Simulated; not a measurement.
# Geometry relaxation, with input and output: Ir (part 1 of 2)

- system: Ir (P6₃/mmc, 2 atoms in the cell)
- method: DFT PBE, scalar-relativistic, plane waves, PAW, no spin polarisation

The structure derives from a Materials Project entry. It belongs to a series of runs on one base structure; here: relaxed at 18 GPa. Figures and captions count atoms from 1; the log counts them from 0 in places.

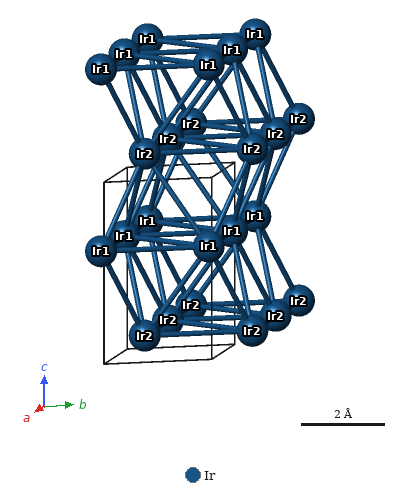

Figure 1. The structure as given in the input (ball-and-stick view of the cell of the calculation, repeated 3 × 2 × 2, seen slightly off an axis; atoms are numbered from 1 in the order of the input).

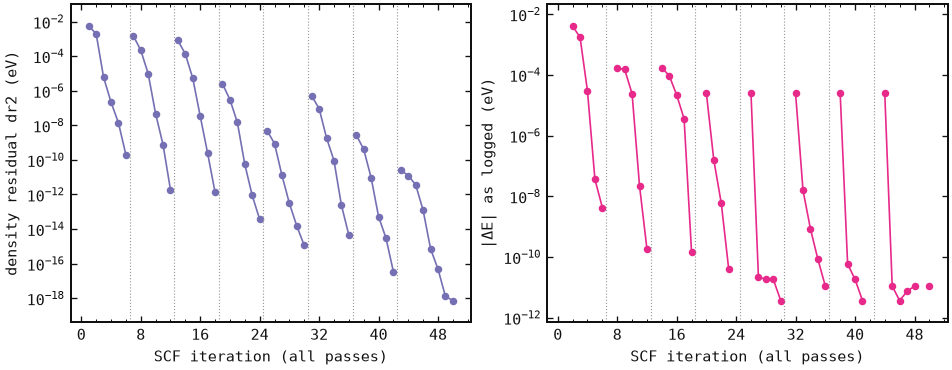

Figure 2. Convergence of the self-consistent field: density residual dr2 and size of the energy change against the SCF iteration. The dotted lines part the SCF passes of the relaxation: geometry steps, rejected trials and re-solves on a re-selected basis. The 8 passes take 6 to 8 iterations each, 50 in all.

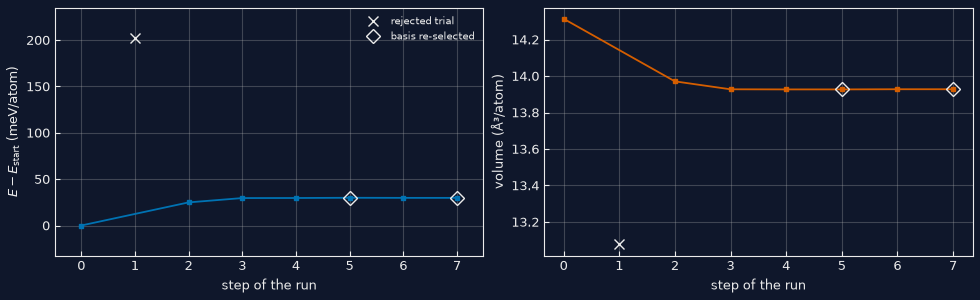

Figure 3. Progress of the relaxation, step by step (the first geometry is step 0 here and step 1 in the log).

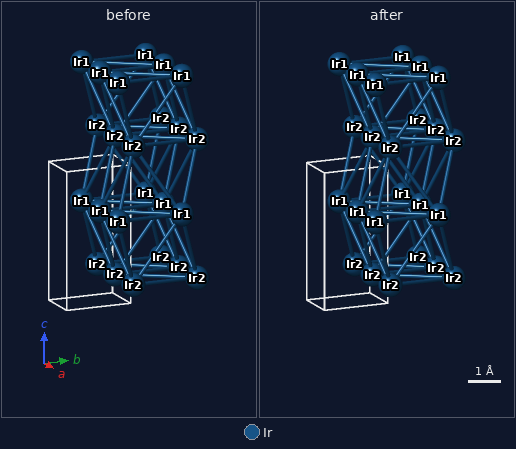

Figure 4. Before (left) and after (right) the relaxation, at one scale (ball-and-stick view of the cell of the calculation, repeated 3 × 2 × 2, seen slightly off an axis). The energy rises by 29.8 meV per atom in 5 geometry steps. With the target pressure of 18 GPa, the enthalpy E + pV changes by −13.6 meV per atom. All forces vanish by symmetry, so only the cell relaxes. The pressure goes from 7.02 to 18.00 GPa. The line search rejected the trial step at point 1 (counted from 0) and went back. 1 further SCF at an unchanged geometry re-selected the plane-wave basis for the new cell. The atoms keep their places relative to the cell (all moves are under 0.005 Å). Cell: a = b 2.732 → 2.707 Å (−0.9 %), c 4.428 → 4.390 Å (−0.9 %). Volume −2.7 %. Among the contacts that change: Ir1–Ir1 2.732 → 2.707 Å, Ir1–Ir2 2.718 → 2.694 Å. The space group stays P6_3/mmc (No. 194). The energy change given includes the shifts at the re-selections in mid-walk, which come without any move. A last SCF at the same geometry on a re-selected plane-wave basis shifts the energy by next to nothing (0.0 meV per atom). (Atoms are counted from 1 in the order of the input.)

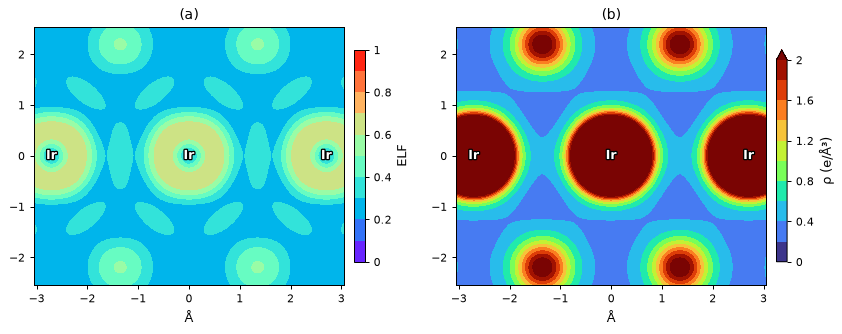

Figure 5. (a) ELF; (b) valence pseudo-density on the (100) plane of the conventional cell. The section cuts through Ir sites. Away from the nuclei the density in this plane falls to 0.31 e/Å³ at its lowest. The strong features right at Ir lie inside the PAW spheres (semicore, d or f shells) and say nothing about bonding. The fields are those of the smooth PAW valence density.

The input and output of the run follow.

Input file
```yaml
crystal:
  lattice:
    - [2.7323467156, 0.0, 0.0]
    - [-1.3661733578, 2.3662816677, 0.0]
    - [0.0, 0.0, 4.4278475092]
  atoms:
    - { symbol: Ir, position: [0.6666666667, 0.3333333333, 0.75] }
    - { symbol: Ir, position: [0.3333333333, 0.6666666667, 0.25] }
basis:
  ecutwfc: 420
kpoints:
  mp_grid: { grid: [18, 18, 10] }
hamiltonian:
  xc: pbe
scf:
  occupations: { method: fermi_dirac, width: 0.15 }
output:
  forces: true
  stress: true
  eigenvalues: true
  write_density: true
  write_potential: true
  elf: true
  volumetric_format: npy
relax:
  adjacent_minimum: "off"
  f_tol: 0.001
  max_steps: 60
  cell: { stress_tol: 0.02, p_target: 18.0 }
```

Launch command:
```bash
dft run input.yaml --threads 1 --pin off --max-ram 3072MiB --backend cpu --events-out ev --progress --plain --runs-dir out
```

Output
```
Engine: dft, x86_64-unknown-linux-gnu
Pseudopotentials: kind: paw
Pseudopotential: Ir, paw, valence charge 17, recommended cutoff 420 eV (normal), Ir.paw
Functional definition: PBE
  parameter kappa = 0.804
  parameter beta = 0.06672455060314922
  exchange = pbe_x(kappa = kappa, mu = beta*pi^2/3)
  correlation = pbe_c(beta = beta)
Crystal: 2 atoms, lattice volume = 28.628 Å³
Basis set: ecut = 420 eV, 573 PW (Γ), exchange–correlation on 40×40×60 points (8 copies of the dense FFT grid, shifted against one another)
Bands: 21, of which v1, the nominal top of the filled ones, is band 17 counted from 1 (16 counted from 0)
Symmetry: 24 space group operations
Space group: P63/mmc (ITA 194), of the structure as read, at distance tolerance 3.1e-5 Å
k-points: 222 of 3240
Non-local potential: Ir, projectors of the file, l = 0: 3, l = 1: 2, l = 2: 2, l = 3: 1
PAW form: soft (Blöchl's): semilocal exchange-correlation on the pseudo side does not see the compensation charge
PAW one-centre angular grid: Ir, 590 points (default); XC on 64 Gauss nodes
Initial density: superposition of atomic densities (neutral atoms: chi_scale 0, normalization atom), corrected by the library's trained network
Initial wavefunctions: pseudopotential atomic-orbital guess
Functional: x = pbe(κ = 0.804, μ = 0.2195149727645171), c = pbe(β = 0.06672455060314922)
SCF iter   1: F=—  HF=-23870.541410 eV  |F-HF|=—  |Δ(HF+E_count)|=         —  Δρ=7.96e-3  dr2=5.44e-3  ethr=1.77e-3  ⟨swp⟩=4.5  Hψ=17689  notcnv=0
preconditioner: auto → none  [metal: Δε(μ)=0.010 eV  Ē_g=7.948 eV  σ=0.150 eV  W_gap=0.02  n_scr=8 (ndim 8)  ℏωp=29.4 eV  f_vac=0.000  D(μ)=2.35/eV (n_scr^D=22)  sad-step TF]
SCF iter   2: F=—  HF=-23870.545447 eV  |F-HF|=—  |Δ(HF+E_count)|=   4.04e-3  Δρ=4.71e-3  dr2=1.99e-3  ethr=1.60e-5  ⟨swp⟩=2.0  Hψ=7841  notcnv=0
SCF iter   3: F=—  HF=-23870.547167 eV  |F-HF|=—  |Δ(HF+E_count)|=   1.72e-3  Δρ=2.60e-4  dr2=5.97e-6  ethr=5.87e-6  ⟨swp⟩=2.0  Hψ=6668  notcnv=0
SCF iter   4: F=—  HF=-23870.547196 eV  |F-HF|=—  |Δ(HF+E_count)|=   2.89e-5  Δρ=3.78e-5  dr2=2.19e-7  ethr=1.76e-8  ⟨swp⟩=2.0  Hψ=6808  notcnv=0
iter 5 did not close the SCF: its close was put off for the readings that it lacked (scf_convergence_deferred on its scf_iter line)
SCF iter   5: F=-23870.547196 eV  HF=-23870.547196 eV  |F-HF|=8.16e-9  |Δ(HF+E_count)|=   3.59e-8  Δρ=9.50e-6  dr2=1.37e-8  ethr=6.45e-10  ⟨swp⟩=2.0  Hψ=7717  notcnv=0
SCF iter   6: F=-23870.547196 eV  HF=-23870.547196 eV  |F-HF|=5.46e-11  |Δ(HF+E_count)|=   4.23e-9  Δρ=1.68e-6  dr2=2.02e-10  ethr=4.04e-11  ⟨swp⟩=4.8  Hψ=25259  notcnv=0
SCF 1 converged in 6 iterations: F = -23870.547196 eV  dr2 = 2.02e-10
  greatest PAW one-centre occupation: 1.000 electrons in one spin orbital (limit 2), on the Ir atom at site 1 (counted from 0), in its partial waves of l = 0
relax step   1: F+E_penalty+E_count = -23870.54719567 eV  Δ(F+E_penalty+E_count) = +0.000e0 eV  max|allowed force component| = 7.401e-17 eV/Å  Δτ_max = 0.0000 Å  P = +7.016 GPa  Ω = 28.628 Å³  (6 SCF iters, dr2 threshold 1.00e-7 eV, accepted)
Crystal: 2 atoms, lattice volume = 26.155 Å³
Basis set: ecut = 420 eV, 537 PW (Γ), exchange–correlation on 40×40×60 points (8 copies of the dense FFT grid, shifted against one another)
Initial density: handed on by an earlier stage of this run
Initial wavefunctions: those handed on with the density
iter 1 solved again at ethr=4.48e-6 eV; its pass at ethr=3.10e-3 eV (dr2=1.52e-3 eV) is discarded
SCF iter   1: F=—  HF=-23870.141401 eV  |F-HF|=—  |Δ(HF+E_count)|=         —  Δρ=3.51e-3  dr2=1.51e-3  ethr=4.48e-6  ⟨swp⟩=2.3  Hψ=27417  notcnv=0
preconditioner: auto → none  [metal: Δε(μ)=0.006 eV  Ē_g=8.885 eV  σ=0.150 eV  W_gap=0.01  n_scr=8 (ndim 8)  ℏωp=30.8 eV  f_vac=0.000  D(μ)=2.00/eV (n_scr^D=22)]
SCF iter   2: F=—  HF=-23870.141566 eV  |F-HF|=—  |Δ(HF+E_count)|=   1.65e-4  Δρ=1.65e-3  dr2=2.20e-4  ethr=4.44e-6  ⟨swp⟩=2.3  Hψ=6644  notcnv=0
SCF iter   3: F=—  HF=-23870.141717 eV  |F-HF|=—  |Δ(HF+E_count)|=   1.51e-4  Δρ=2.62e-4  dr2=9.71e-6  ethr=6.46e-7  ⟨swp⟩=1.3  Hψ=5394  notcnv=0
SCF iter   4: F=—  HF=-23870.141741 eV  |F-HF|=—  |Δ(HF+E_count)|=   2.39e-5  Δρ=2.55e-5  dr2=4.69e-8  ethr=2.85e-8  ⟨swp⟩=2.2  Hψ=7435  notcnv=0
iter 5 did not close the SCF: its close was put off for the readings that it lacked (scf_convergence_deferred on its scf_iter line)
SCF iter   5: F=-23870.141741 eV  HF=-23870.141741 eV  |F-HF|=8.37e-11  |Δ(HF+E_count)|=   2.23e-8  Δρ=3.09e-6  dr2=7.58e-10  ethr=1.38e-10  ⟨swp⟩=2.6  Hψ=8243  notcnv=0
SCF iter   6: F=-23870.141741 eV  HF=-23870.141741 eV  |F-HF|=3.64e-12  |Δ(HF+E_count)|=  1.82e-10  Δρ=1.61e-7  dr2=1.87e-12  ethr=2.23e-12  ⟨swp⟩=4.5  Hψ=23215  notcnv=0
the search or the solves at the SCF's close seem to have found levels that the self-consistency loop had missed (the run counts 1). By its estimate they hold under 1e-12 electrons; where the run keeps them, the occupations were computed again with them
SCF 2 converged in 6 iterations: F = -23870.141741 eV  dr2 = 1.87e-12
relax step   2: F+E_penalty+E_count = -23870.14174057 eV  Δ(F+E_penalty+E_count) = +4.055e-1 eV  max|allowed force component| = 6.939e-17 eV/Å  Δτ_max = 0.0000 Å  P = +49.299 GPa  Ω = 26.155 Å³  energy of the carried Pulay correction = +1.371e-3 eV  (6 SCF iters, dr2 threshold 2.00e-7 eV, rejected (line search))
Crystal: 2 atoms, lattice volume = 27.942 Å³
Basis set: ecut = 420 eV, 549 PW (Γ), exchange–correlation on 40×40×60 points (8 copies of the dense FFT grid, shifted against one another)
iter 1 solved again at ethr=2.39e-6 eV; its pass at ethr=3.10e-3 eV (dr2=8.13e-4 eV) is discarded
SCF iter   1: F=—  HF=-23870.497053 eV  |F-HF|=—  |Δ(HF+E_count)|=         —  Δρ=2.51e-3  dr2=8.09e-4  ethr=2.39e-6  ⟨swp⟩=2.0  Hψ=26427  notcnv=0
preconditioner: auto → none  [metal: Δε(μ)=0.012 eV  Ē_g=8.185 eV  σ=0.150 eV  W_gap=0.02  n_scr=8 (ndim 8)  ℏωp=29.8 eV  f_vac=0.000  D(μ)=2.26/eV (n_scr^D=22)]
SCF iter   2: F=—  HF=-23870.497224 eV  |F-HF|=—  |Δ(HF+E_count)|=   1.71e-4  Δρ=1.21e-3  dr2=1.32e-4  ethr=2.38e-6  ⟨swp⟩=2.7  Hψ=6833  notcnv=0
SCF iter   3: F=—  HF=-23870.497318 eV  |F-HF|=—  |Δ(HF+E_count)|=   9.40e-5  Δρ=1.70e-4  dr2=5.25e-6  ethr=3.89e-7  ⟨swp⟩=1.2  Hψ=5105  notcnv=0
SCF iter   4: F=—  HF=-23870.497340 eV  |F-HF|=—  |Δ(HF+E_count)|=   2.17e-5  Δρ=2.05e-5  dr2=3.46e-8  ethr=1.54e-8  ⟨swp⟩=2.4  Hψ=8034  notcnv=0
SCF iter   5: F=—  HF=-23870.497343 eV  |F-HF|=—  |Δ(HF+E_count)|=   3.56e-6  Δρ=1.79e-6  dr2=2.42e-10  ethr=1.02e-10  ⟨swp⟩=2.6  Hψ=7993  notcnv=0
SCF iter   6: F=-23870.497343 eV  HF=-23870.497343 eV  |F-HF|=7.28e-12  |Δ(HF+E_count)|=  1.46e-10  Δρ=1.42e-7  dr2=1.34e-12  ethr=1.00e-12  ⟨swp⟩=3.8  Hψ=21569  notcnv=0
SCF 3 converged in 6 iterations: F = -23870.497343 eV  dr2 = 1.34e-12
relax step   3: F+E_penalty+E_count = -23870.49734312 eV  Δ(F+E_penalty+E_count) = +4.985e-2 eV  max|allowed force component| = 7.401e-17 eV/Å  Δτ_max = 0.0000 Å  P = +16.658 GPa  Ω = 27.942 Å³  energy of the carried Pulay correction = +3.683e-4 eV  (6 SCF iters, accepted)
Crystal: 2 atoms, lattice volume = 27.855 Å³
iter 1 solved again at ethr=5.18e-9 eV; its pass at ethr=3.10e-3 eV (dr2=1.76e-6 eV) is discarded
SCF iter   1: F=—  HF=-23870.487969 eV  |F-HF|=—  |Δ(HF+E_count)|=         —  Δρ=1.28e-4  dr2=2.49e-6  ethr=5.18e-9  ⟨swp⟩=3.0  Hψ=26210  notcnv=0
preconditioner: auto → none  [metal: Δε(μ)=0.008 eV  Ē_g=8.219 eV  σ=0.150 eV  W_gap=0.01  n_scr=8 (ndim 8)  ℏωp=29.8 eV  f_vac=0.000  D(μ)=2.24/eV (n_scr^D=22)]
SCF iter   2: F=—  HF=-23870.487993 eV  |F-HF|=—  |Δ(HF+E_count)|=   2.44e-5  Δρ=5.80e-5  dr2=3.04e-7  ethr=5.18e-9  ⟨swp⟩=2.0  Hψ=6601  notcnv=0
iter 3 did not close the SCF: its close was put off for the readings that it lacked (scf_convergence_deferred on its scf_iter line)
SCF iter   3: F=-23870.487993 eV  HF=-23870.487993 eV  |F-HF|=3.23e-9  |Δ(HF+E_count)|=   1.54e-7  Δρ=1.13e-5  dr2=1.48e-8  ethr=8.94e-10  ⟨swp⟩=1.0  Hψ=4662  notcnv=0
iter 4 did not close the SCF: its close was put off for the readings that it lacked (scf_convergence_deferred on its scf_iter line)
SCF iter   4: F=-23870.487993 eV  HF=-23870.487993 eV  |F-HF|=4.00e-11  |Δ(HF+E_count)|=   5.89e-9  Δρ=8.82e-7  dr2=5.54e-11  ethr=4.36e-11  ⟨swp⟩=2.1  Hψ=6982  notcnv=0
iter 5 did not close the SCF: its close was put off for the readings that it lacked (scf_convergence_deferred on its scf_iter line)
SCF iter   5: F=-23870.487993 eV  HF=-23870.487993 eV  |F-HF|=0.00e0  |Δ(HF+E_count)|=  4.00e-11  Δρ=1.05e-7  dr2=8.69e-13  ethr=1.00e-12  ⟨swp⟩=1.0  Hψ=4671  notcnv=0
SCF iter   6: F=-23870.487993 eV  HF=-23870.487993 eV  |F-HF|=1.46e-11  |Δ(HF+E_count)|=    0.00e0  Δρ=1.44e-8  dr2=3.65e-14  ethr=1.00e-12  ⟨swp⟩=3.3  Hψ=18247  notcnv=0
SCF 4 converged in 6 iterations: F = -23870.487993 eV  dr2 = 3.65e-14
relax step   4: F+E_penalty+E_count = -23870.48799320 eV  Δ(F+E_penalty+E_count) = +9.350e-3 eV  max|allowed force component| = 1.527e-16 eV/Å  Δτ_max = 0.0000 Å  P = +17.979 GPa  Ω = 27.855 Å³  energy of the carried Pulay correction = +4.155e-4 eV  (6 SCF iters, dr2 threshold 2.00e-7 eV, accepted)
Crystal: 2 atoms, lattice volume = 27.854 Å³
iter 1 solved again at ethr=2.56e-11 eV; its pass at ethr=3.10e-3 eV (dr2=8.72e-9 eV) is discarded
```

Cost: the PBE cell relaxation behind this (2 atoms in its input) needed 77 s on one thread of AMD EPYC 7R43 (Zen 3), with a peak memory of 0.43 GiB. The host was shared, and the program was a development build.
